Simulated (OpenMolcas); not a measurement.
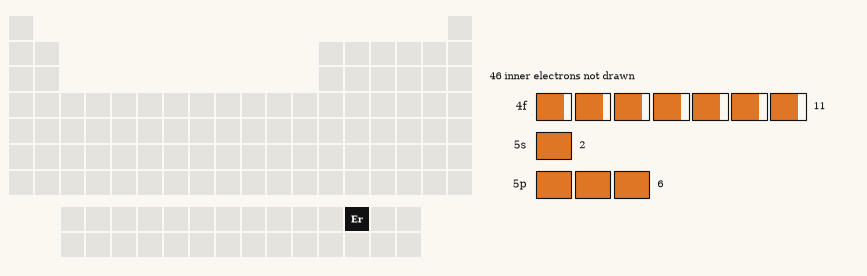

*Left, the place of erbium in the periodic table; right, the outer shells of the leading configuration of the lowest level: a box for each of the 2l + 1 orbitals, shaded by the share of the shell that is filled, with the electron count at the right.*

## Multiconfigurational calculation: Er³⁺ (part 1 of 2)

- system: Er³⁺, among 2 point charges of −0.5 e at 2.6 Å, linear (D∞h), whose field is part of the energies.
- method: state-averaged CASSCF, active space 11 electrons in the shell 4f, basis ANO-RCC-VTZP, DKH2 scalar Hamiltonian, spin-orbit coupling by RASSI with atomic mean-field integrals (OpenMolcas)

**Input**
```
&GATEWAY
Coord
1

Er 0.0 0.0 0.0
Basis=ANO-RCC-VTZP
Group=XYZ
NoMove
AngMom=0.0 0.0 0.0
AMFI
XField
1 Angstrom 0
0.000000 0.000000 2.600000 -0.500000
&SEWARD
&RASSCF
FileOrb=start.orb
Symmetry=2
Spin=4
nActEl=11 0 0
Inactive=15 12
Ras2=0 7
CIRoot=35 35 1
SDav=35
CIMx=300
Iter=120 100
PrWF=0.3
OrbListing=Nothing
MaxOrb=0
>>> COPY $Project.JobIph JOB001
&RASSCF
FileOrb=start.orb
Symmetry=2
Spin=2
nActEl=11 0 0
Inactive=15 12
Ras2=0 7
CIRoot=112 112 1
SDav=112
CIMx=300
Iter=120 100
PrWF=0.3
OrbListing=Nothing
MaxOrb=0
CIOnly
>>> COPY $Project.JobIph JOB002
&RASSI
NrOfJobIphs=2 30 63
1 2 3 4 5 6 7 8 9 10 11 12 13 14 15 16 17 18 19 20 21 22 23 24 25 26 27
28 29 30
1 2 3 4 5 6 7 8 9 10 11 12 13 14 15 16 17 18 19 20 21 22 23 24 25 26 27
28 29 30 31 32 33 34 35 36 37 38 39 40 41 42 43 44 45 46 47 48 49 50 51
52 53 54 55 56 57 58 59 60 61 62 63
IphNames
JOB001
JOB002
EJob
SpinOrbit
DIPRint=1.0
SOCoupling=1000.0
Subsets=2
Property=9
'ANGMOM' 1 'ANGMOM' 2 'ANGMOM' 3 'MLTPL  1' 1 'MLTPL  1' 2 'MLTPL  1' 3
'AMFI' 1 'AMFI' 2 'AMFI' 3
SOProperty=3
'ANGMOM' 1 'ANGMOM' 2 'ANGMOM' 3
```

The file start.orb holds starting orbitals from an earlier step. A driver script formed the levels outside the program, from RASSI's spin-orbit matrix and the active-space energies, averaged over the components of each term or state.

Hardware: 1 thread of Arm Neoverse V2, 24 GiB of memory available, shared host.

Command:
```bash
OMP_NUM_THREADS=1 MOLCAS_MEM=2252 MOLCAS_PROJECT=a pymolcas a.inp > a.log  # once for each step of the input, in one work folder
```

**Log (extracts)**
```
--- SEWARD ---
Basis set label: ER.ANO-RCC...8S7P5D3F2G1H.

      Electronic valence basis set:
      ------------------
      Associated Effective Charge  68.000000 au
      Associated Actual Charge     68.000000 au
      Nuclear Model: Point charge

      Shell  nPrim  nBasis  Cartesian Spherical Contaminant
         s      25       8        X
         p      22       7        X
         d      15       5                 X
         f      11       3                 X
         g       4       2                 X
         h       2       1                 X
                  Relativistic Douglas-Kroll-Hess integrals:
                    - DKH order of Hamiltonian: 2
                    - DKH order of Properties : 0
                  Atomic mean-field integrals
--- RASSCF ---
Wave function specifications:
      -----------------------------

      Number of closed shell electrons          54
      Number of electrons in active shells      11
      Max number of holes in RAS1 space          0
      Max nr of electrons in RAS3 space          0
      Number of inactive orbitals               27
      Number of active orbitals                  7
      Number of secondary orbitals              70
      Spin quantum number                      1.5
      State symmetry                             2
Orbital specifications:
      -----------------------

      Symmetry species                           1   2
                                                ag  au
      Frozen orbitals                            0   0
      Inactive orbitals                         15  12
      Active orbitals                            0   7
      RAS1 orbitals                              0   0
      RAS2 orbitals                              0   7
      RAS3 orbitals                              0   0
      Secondary orbitals                        36  34
      Deleted orbitals                           0   0
      Number of basis functions                 51  53
      Number of CSFs                            35
      Number of root(s) required                35
      Iter CI   SX   CI       RASSCF       Energy    max ROT     max BLB   max BLB  Level Ln srch  Step   QN
          iter iter root      energy       change     param      element    value   shift minimum  type update
 Nr of preliminary CI iterations:   1
      Total energies have been shifted. Add               -13000.00 au
        1   1   11    0   -73.32240436    0.00E+00  -7.37E-02   16  32 2  3.69E-01*  0.00   0.00    SX    NO
        2   1   12    0   -73.35424056   -3.18E-02*  7.51E-02   19  35 2 -3.69E-01*  0.00   0.00    SX    NO
        3   1   11    0   -73.31346224    4.08E-02* -7.81E-02   19  35 2  4.44E-01*  0.00   0.00    SX    NO
        4   1   12    0   -73.30667870    6.78E-03*  8.32E-02   19  35 2 -4.26E-01*  0.00   0.00    SX    NO
        5   1   11    0   -73.26663510    4.00E-02* -4.44E-02   19  35 2  5.02E-01*  0.00   0.48    SX   YES
        6   1   10    0   -73.48614415   -2.20E-01* -2.96E-03   19  42 2  2.93E-02*  0.00   0.96    QN   YES
        7   1    9    0   -73.48703895   -8.95E-04* -8.25E-04   13  29 2  3.17E-03*  0.00   1.04    QN   YES
        8   1    8    0   -73.48706290   -2.40E-05* -1.17E-04   15  18 1 -7.19E-04*  0.00   0.97    QN   YES
        9   1    7    0   -73.48706364   -7.36E-07* -1.46E-05   12  25 2 -1.15E-04*  0.00   0.91    QN   YES
       10   1    4    0   -73.48706365   -1.28E-08*  8.85E-07    9  18 1  6.37E-06   0.00   1.02    QN   YES
       11   1    2    0   -73.48706365    0.00E+00  -7.37E-08   15  16 1 -3.92E-07   0.00   0.32    QN   YES
      Convergence after 11 iterations
       12   1    2    0   -73.48706365   -3.46E-11  -7.37E-08   15  16 1 -4.81E-08   0.00   0.32    QN   YES
      Natural orbitals and occupation numbers for root  1
      sym 2:   1.724211   1.332351   1.837063   1.212749   1.837063   1.332351   1.724211
      Natural orbitals and occupation numbers for root  2
      sym 2:   1.964712   1.225994   1.420904   1.774006   1.414311   1.585689   1.614385
      Natural orbitals and occupation numbers for root  3
      sym 2:   1.225994   1.964712   1.774006   1.414311   1.585689   1.614385   1.420904
::    RASSCF root number  1 Total energy: -13073.57088632
::    RASSCF root number  2 Total energy: -13073.57085501
::    RASSCF root number  3 Total energy: -13073.57085501
::    RASSCF root number  4 Total energy: -13073.57076584
::    RASSCF root number  5 Total energy: -13073.57076584
::    RASSCF root number  6 Total energy: -13073.57062811
::    RASSCF root number  7 Total energy: -13073.57062811
::    RASSCF root number  8 Total energy: -13073.57044038
::    RASSCF root number  9 Total energy: -13073.57044038
::    RASSCF root number 10 Total energy: -13073.57016511
::    RASSCF root number 11 Total energy: -13073.57016511
::    RASSCF root number 12 Total energy: -13073.56969547
::    RASSCF root number 13 Total energy: -13073.56969547
::    RASSCF root number 14 Total energy: -13073.48786574
::    RASSCF root number 15 Total energy: -13073.48786574
::    RASSCF root number 16 Total energy: -13073.48718348
::    RASSCF root number 17 Total energy: -13073.48718348
::    RASSCF root number 18 Total energy: -13073.48708137
::    RASSCF root number 19 Total energy: -13073.48662255
::    RASSCF root number 20 Total energy: -13073.48662255
::    RASSCF root number 21 Total energy: -13073.48638868
::    RASSCF root number 22 Total energy: -13073.43952144
::    RASSCF root number 23 Total energy: -13073.43946206
::    RASSCF root number 24 Total energy: -13073.43946206
::    RASSCF root number 25 Total energy: -13073.43945187
::    RASSCF root number 26 Total energy: -13073.43945187
::    RASSCF root number 27 Total energy: -13073.43930659
::    RASSCF root number 28 Total energy: -13073.43930659
::    RASSCF root number 29 Total energy: -13073.43925011
::    RASSCF root number 30 Total energy: -13073.43925011
--- RASSCF ---
Wave function specifications:
      -----------------------------

      Number of closed shell electrons          54
      Number of electrons in active shells      11
      Max number of holes in RAS1 space          0
      Max nr of electrons in RAS3 space          0
      Number of inactive orbitals               27
      Number of active orbitals                  7
      Number of secondary orbitals              70
      Spin quantum number                      0.5
      State symmetry                             2
Orbital specifications:
      -----------------------

      Symmetry species                           1   2
                                                ag  au
      Frozen orbitals                            0   0
      Inactive orbitals                         15  12
      Active orbitals                            0   7
      RAS1 orbitals                              0   0
      RAS2 orbitals                              0   7
      RAS3 orbitals                              0   0
      Secondary orbitals                        36  34
      Deleted orbitals                           0   0
      Number of basis functions                 51  53
      Number of CSFs                           112
      Number of root(s) required               112
      Iter CI   SX   CI       RASSCF       Energy    max ROT     max BLB   max BLB  Level Ln srch  Step   QN
          iter iter root      energy       change     param      element    value   shift minimum  type update
 Nr of preliminary CI iterations:   1
        1   1    0    0-13073.36102808    0.00E+00   0.00E+00   19  35 2 -9.23E-03*  0.00   0.00    SX    NO
      Natural orbitals and occupation numbers for root  1
      sym 2:   1.608841   1.560211   1.543243   1.575411   1.543243   1.560211   1.608841
      Natural orbitals and occupation numbers for root  2
      sym 2:   1.608841   1.560211   1.543243   1.575411   1.543243   1.560211   1.608841
      Natural orbitals and occupation numbers for root  3
      sym 2:   1.584429   1.574053   1.594381   1.494274   1.594381   1.574053   1.584429
::    RASSCF root number  1 Total energy: -13073.48861569
::    RASSCF root number  2 Total energy: -13073.48861569
::    RASSCF root number  3 Total energy: -13073.48850721
::    RASSCF root number  4 Total energy: -13073.48850721
::    RASSCF root number  5 Total energy: -13073.48841704
::    RASSCF root number  6 Total energy: -13073.48841704
::    RASSCF root number  7 Total energy: -13073.48835727
::    RASSCF root number  8 Total energy: -13073.48835727
::    RASSCF root number  9 Total energy: -13073.48832350
::    RASSCF root number 10 Total energy: -13073.48832350
::    RASSCF root number 11 Total energy: -13073.48831253
::    RASSCF root number 12 Total energy: -13073.46196958
::    RASSCF root number 13 Total energy: -13073.46196958
::    RASSCF root number 14 Total energy: -13073.46138778
::    RASSCF root number 15 Total energy: -13073.46138778
::    RASSCF root number 16 Total energy: -13073.46100952
::    RASSCF root number 17 Total energy: -13073.46100952
::    RASSCF root number 18 Total energy: -13073.46079352
::    RASSCF root number 19 Total energy: -13073.46079352
::    RASSCF root number 20 Total energy: -13073.46072297
::    RASSCF root number 21 Total energy: -13073.44779708
::    RASSCF root number 22 Total energy: -13073.44774333
::    RASSCF root number 23 Total energy: -13073.44774333
::    RASSCF root number 24 Total energy: -13073.44758010
::    RASSCF root number 25 Total energy: -13073.44758010
::    RASSCF root number 26 Total energy: -13073.44730113
::    RASSCF root number 27 Total energy: -13073.44730113
::    RASSCF root number 28 Total energy: -13073.44689502
::    RASSCF root number 29 Total energy: -13073.44689502
::    RASSCF root number 30 Total energy: -13073.44634459
```

(Continued in part 2.) Outcome of the run: converged.

The OpenMolcas run behind this took 24 s of wall time on one thread of Arm Neoverse V2. The machine was shared with other jobs.
